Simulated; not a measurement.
# GdCo2Ge2 (I4/mmm): relaxation of cell and ions in Python

What cell does GdCo2Ge2 (I4/mmm) relax to? Wanted for GdCo2Ge2 (I4/mmm): a relaxation of cell and ions.

Program: the Python package of the program. Level of theory: DFT PBEsol, plane waves, PAW. These are calculated values, not measurements.

**The experiment to reproduce.**

From “Thermodynamic and transport properties of single crystalline RCo2Ge2 (R = Y, La-Nd, Sm-Tm)”, 2013, arxiv:1311.3321, for a powder of GdCo2Ge2 at 300 K: lattice constant a 3.99 ± 0.008 Å; lattice constant c 10.1 ± 0.02 Å.

The results are compared with them further down.

## (1) The system

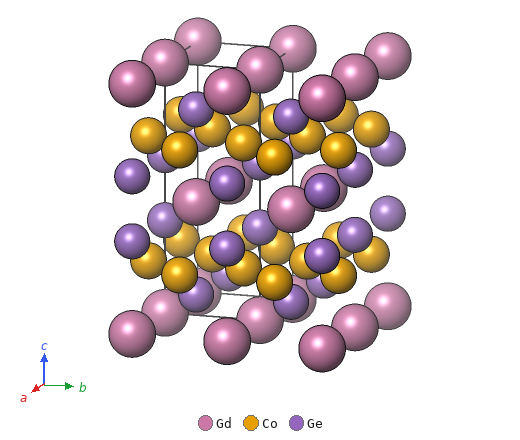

The structure that the script starts from, seen slightly off an axis (gadolinium pink, cobalt amber, germanium purple). 2×2×1 cells are drawn. The cell is the conventional one. Atoms on cell faces are repeated.

No structure file is read: the coordinates are typed or built in the script.

## (2) The script

gdco2ge2.py

```python
"""Relax cell and ions of GdCo2Ge2."""

import json

import dft as az
from ase import Atoms
from ase.data import atomic_numbers
from ase.neighborlist import neighbor_list
import matplotlib.pyplot as plt
import numpy as np
import spglib

def edges_and_angles(cell):
    cell = np.asarray(cell)
    a, b, c = np.linalg.norm(cell, axis=1)
    cosines = cell[1] @ cell[2] / (b * c), cell[0] @ cell[2] / (a * c), cell[0] @ cell[1] / (a * b)
    return (a, b, c, *np.degrees(np.arccos(cosines)))


def main() -> None:
    vectors = np.array([
        [-1.97519, 1.97519, 5.045971],
        [1.97519, -1.97519, 5.045971],
        [1.97519, 1.97519, -5.045971],
    ])
    xtal = (
        az.Lattice.of(vectors)
        .atom("Gd", (0.0, 0.0, 0.0))
        .atom("Co", (0.25, 0.75, 0.5))
        .atom("Co", (0.75, 0.25, 0.5))
        .atom("Ge", (0.370053, 0.370053, 0.0))
        .atom("Ge", (0.629947, 0.629947, 0.0))
        .moments(Gd=7, Co=2.5)
    )

    # every cell quantity that the symmetry leaves free
    calculation = (
        xtal.calculation()
        .kpoints(9, 9, 9)
        .functional("pbesol")
        .spin("collinear")
        .occupations("gaussian", width=0.1)
        .relax(cell=True)
    )
    done = calculation.run(events_out="events.ndjson")
    with open("events.ndjson") as stream:
        events = [json.loads(line) for line in stream]
    steps = [e["data"] for e in events if e["event"] == "relax_step"]
    r = done.report
    for s in steps:
        flag = "" if s["accepted"] else "  (rejected)"
        print("step %2d  E = %.5f eV  largest force component = %.4f eV/A%s" % (s["step"], s["lagrangian_ev"], s["allowed_force_max_ev_ang"], flag))

    first, last = steps[0], steps[-1]
    symbols = [site.symbol for site in done.lattice.sites]
    print(f"energy gained {first['lagrangian_ev'] - last['lagrangian_ev']:.4f} eV in {len(steps) - 1} steps")
    for label, vectors in (("before", first["cell_ang"]), ("after", done.lattice.cell_ang)):
        print(label, "a b c (A) {:.4f} {:.4f} {:.4f}  angles {:.2f} {:.2f} {:.2f}".format(*edges_and_angles(vectors)), f" V = {abs(np.linalg.det(vectors)):.3f} A^3")
    print("final stress xx yy zz (GPa, compression positive):", np.round(np.diag(r["stress_gpa"]), 3) + 0.0)

    final = Atoms(symbols, positions=last["positions_ang"], cell=done.lattice.cell_ang, pbc=True)
    i, j, d = neighbor_list("ijd", final, 4.5)
    print("neighbours within 1.2 times the shortest distance of each atom (A)")
    for atom in range(len(final)):
        near = [m for m in np.argsort(d) if i[m] == atom]
        shell = [m for m in near if d[m] < 1.2 * d[near[0]]]
        print(f"{symbols[atom]}{atom} ({len(shell)}):", ", ".join(f"{symbols[j[m]]} {d[m]:.3f}" for m in shell))

    fractions = [site.position_frac for site in done.lattice.sites]
    numbers = [atomic_numbers[s] for s in symbols]
    for tolerance in (1e-3, 1e-2, 1e-1):
        print(f"space group at {tolerance} A:", spglib.get_spacegroup((done.lattice.cell_ang, fractions, numbers), symprec=tolerance))

    fig, (top, bottom) = plt.subplots(2, 1, sharex=True, figsize=(4.5, 4))
    top.plot([s["lagrangian_ev"] - last["lagrangian_ev"] for s in steps], "o-")
    top.set_ylabel("E - E(final) (eV)")
    bottom.semilogy([max(s["allowed_force_max_ev_ang"], 1e-6) for s in steps], "s-")
    bottom.set(xlabel="step", ylabel="largest force (eV/A)")
    fig.tight_layout()
    fig.savefig("relax.png", dpi=100)

    print("relaxed fractional positions")
    for site in done.lattice.sites:
        print(f"  {site.symbol:2s}", " ".join(f"{v % 1:8.5f}" for v in np.round(site.position_frac, 5)))

    n_atoms = len(r["lattice"]["sites"])
    print("F =", round(r["free_energy_ev"], 4), "eV for", n_atoms, "atoms")
    print("E(sigma -> 0) =", round(r["energy_sigma0_ev"], 4), "eV, TS =", round(r["entropy_ts_ev"], 5), "eV")
    print("closed by", r["closed_by"], "after", r["n_iterations"], "iterations")


if __name__ == "__main__":
    main()
```

## (3) What the engine is handed

The engine receives this input:

```yaml
crystal:
  lattice:
    - [-1.97519, 1.97519, 5.045971]
    - [1.97519, -1.97519, 5.045971]
    - [1.97519, 1.97519, -5.045971]
  atoms:
    - { symbol: Gd, position: [0.0, 0.0, 0.0] }
    - { symbol: Co, position: [0.25, 0.75, 0.5] }
    - { symbol: Co, position: [0.75, 0.25, 0.5] }
    - { symbol: Ge, position: [0.370053, 0.370053, 0.0] }
    - { symbol: Ge, position: [0.629947, 0.629947, 0.0] }
kpoints:
  mp_grid:
    grid: [9, 9, 9]
hamiltonian:
  xc: pbesol
magnetization:
  spin_polarized: true
  per_species:
    Co: 2.5
    Gd: 7.0
scf:
  occupations:
    method: gaussian
    width: 0.1
relax:
  cell: {}
```

## (4) Running it

Launch:

```console
> python gdco2ge2.py
```

What it wrote:

```text
DeckWarning: basis.ecutwfc = 420 eV, auto-derived from the records' recommended cutoffs: set by Gd (normal level)
step  1  E = -27924.29986 eV  largest force component = 0.0910 eV/A
step  2  E = -27924.31538 eV  largest force component = 0.0830 eV/A
step  3  E = -27924.31601 eV  largest force component = 0.0230 eV/A
step  4  E = -27924.31603 eV  largest force component = 0.0197 eV/A  (rejected)
step  5  E = -27924.31607 eV  largest force component = 0.0023 eV/A
step  6  E = -27924.31535 eV  largest force component = 0.0021 eV/A
energy gained 0.0155 eV in 5 steps
before a b c (A) 5.7675 5.7675 5.7675  angles 139.95 139.95 57.94  V = 78.745 A^3
after a b c (A) 5.7400 5.7400 5.7400  angles 140.11 140.11 57.69  V = 77.117 A^3
final stress xx yy zz (GPa, compression positive): [-0.046 -0.046  0.018]
neighbours within 1.2 times the shortest distance of each atom (A)
Gd0 (16): Ge 3.056, Ge 3.056, Ge 3.056, Ge 3.056, Ge 3.056, Ge 3.056, Ge 3.056, Ge 3.056, Co 3.187, Co 3.187, Co 3.187, Co 3.187, Co 3.187, Co 3.187, Co 3.187, Co 3.187
Co1 (8): Ge 2.308, Ge 2.308, Ge 2.308, Ge 2.308, Co 2.769, Co 2.769, Co 2.769, Co 2.769
Co2 (8): Ge 2.308, Ge 2.308, Ge 2.308, Ge 2.308, Co 2.769, Co 2.769, Co 2.769, Co 2.769
Ge3 (5): Co 2.308, Co 2.308, Co 2.308, Co 2.308, Ge 2.583
Ge4 (5): Co 2.308, Co 2.308, Co 2.308, Co 2.308, Ge 2.583
space group at 0.001 A: I4/mmm (139)
space group at 0.01 A: I4/mmm (139)
space group at 0.1 A: I4/mmm (139)
relaxed fractional positions
  Gd  0.00000  0.00000  0.00000
  Co  0.25000  0.75000  0.50000
  Co  0.75000  0.25000  0.50000
  Ge  0.37154  0.37154  0.00000
  Ge  0.62846  0.62846  0.00000
F = -27924.3153 eV for 5 atoms
E(sigma -> 0) = -27924.308 eV, TS = 0.01477 eV
closed by deck_thresholds after 12 iterations
```

(Warnings from the package without file and line.)

Wall time 5.3 min (1 thread of Arm Neoverse V2, shared host); peak memory 0.81 GiB.

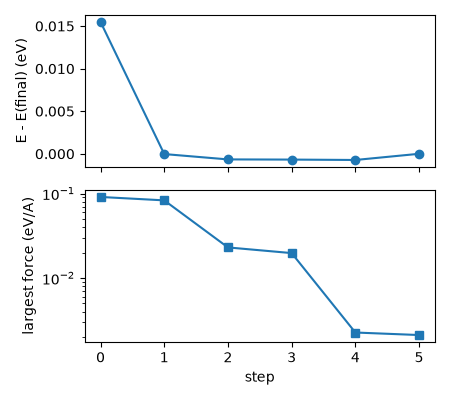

relax.png, as the script drew it.

## (5) What the engine kept of the run

From the engine's report, whether the script printed it or not:

| item | value |
| --- | --- |
| SCF cycles in all | 72 |
| k-points solved | 75 |
| plane waves | 1533 |
| bands | 56 |
| valence electrons | 80 |
| free energy (eV) | -27924.31535 |
| Fermi level (eV) | 15.954 |
| pressure (GPa; positive when compressed) | -0.02 |

## (6) The relaxation, step by step

The steps of the relaxation:

| step | E - E(step 1) (eV/cell) | largest force component (eV/Å) | pressure (GPa) | volume (Å³) |
| --- | --- | --- | --- | --- |
| 1 | 0.0000 | 0.0910 | -2.61 | 78.74 |
| 2 | -0.0155 | 0.0830 | 0.30 | 76.88 |
| 3 | -0.0161 | 0.0230 | -0.10 | 77.15 |
| 4 | -0.0162 | 0.0197 | 0.08 | 77.09 |
| 5 | -0.0162 | 0.0023 | -0.02 | 77.12 |
| 6 | -0.0155 | 0.0021 | -0.02 | 77.12 |

Step 1 is the start. Step 6 repeats the geometry before it on a plane-wave basis chosen anew for that cell, so its energy need not be comparable with the rows above. Step 4 was tried and not accepted.

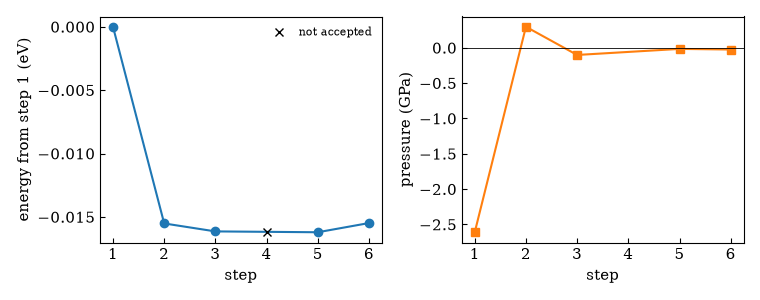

Energy and pressure along the relaxation.

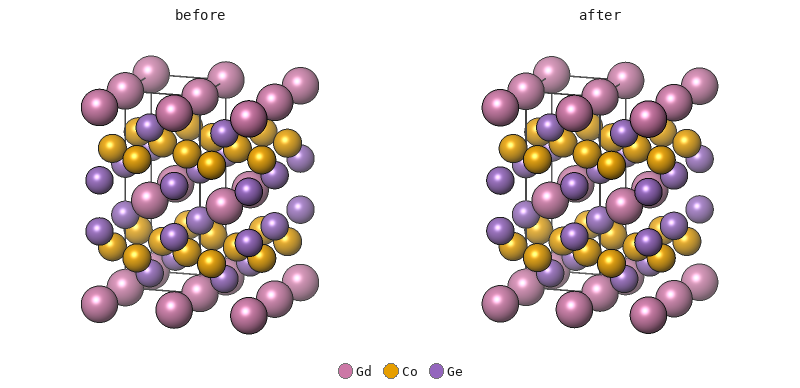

The structure before (left) and after (right) the relaxation, drawn at the same scale. The change is too small to see at this scale.

Lengths and angles in the start's conventional setting:

|  | before | after | change |
| --- | --- | --- | --- |
| a (Å) | 3.950 | 3.916 | -0.9 % |
| b (Å) | 3.950 | 3.916 | -0.9 % |
| c (Å) | 10.092 | 10.055 | -0.4 % |
| volume (Å³/atom) | 15.75 | 15.42 | -2.1 % |
| shortest distance (Å) | 2.317 | 2.308 | -0.4 % |
| space group (0.01 Å) | I4/mmm | I4/mmm | same |

The run keeps the 16 symmetry operations of the start, so it could not have lowered the symmetry.

## (7) Results

| quantity | value |
| --- | --- |
| free energy | -27924.3153 eV (-5584.8631 eV/atom) |
| moment, net / absolute | 7.07 / 7.15 μB per cell |
| moves of the relaxation | 3 |
| energy gained (ahead of the last change of basis) | 3.2 meV/atom |
| last largest force component | 0.0021 eV/Å |
| relaxed conventional cell | a = 3.916 Å, b = 3.916 Å, c = 10.055 Å, α = 90.00°, β = 90.00°, γ = 90.00° |
| space group at the end | I4/mmm |

In words: A measured lattice constant a of GdCo2Ge2 is 3.99 Å (300 K; powder; “Thermodynamic and transport properties of single crystalline RCo2Ge2 (R = Y, La-Nd, Sm-Tm)”, 2013, arxiv:1311.3321); the calculated 3.916 Å misses it by -1.8 %. A measured lattice constant c of GdCo2Ge2 is 10.1 Å (300 K; powder; “Thermodynamic and transport properties of single crystalline RCo2Ge2 (R = Y, La-Nd, Sm-Tm)”, 2013, arxiv:1311.3321); the calculated 10.055 Å misses it by -0.4 %. That is the cell relaxed with PBEsol, without thermal expansion or zero-point motion. Over 3 moves the cell shrank by 2.1 % in volume, and the space group stayed I4/mmm. Notes:
- Open f shells: without a Hubbard U, without spin-orbit coupling; the state reached hangs on the start and needn't be the lowest.
- Energies along a relaxation are free energies. Rows at an unchanged volume are solved on a plane-wave basis chosen afresh for that cell, so the energy jumps there and such rows are no steps of the walk.
- Edges and angles that the script prints are those of the cell as typed, here a primitive one.
- The structure comes from a database of computed cells and needn't be a stable or known phase.
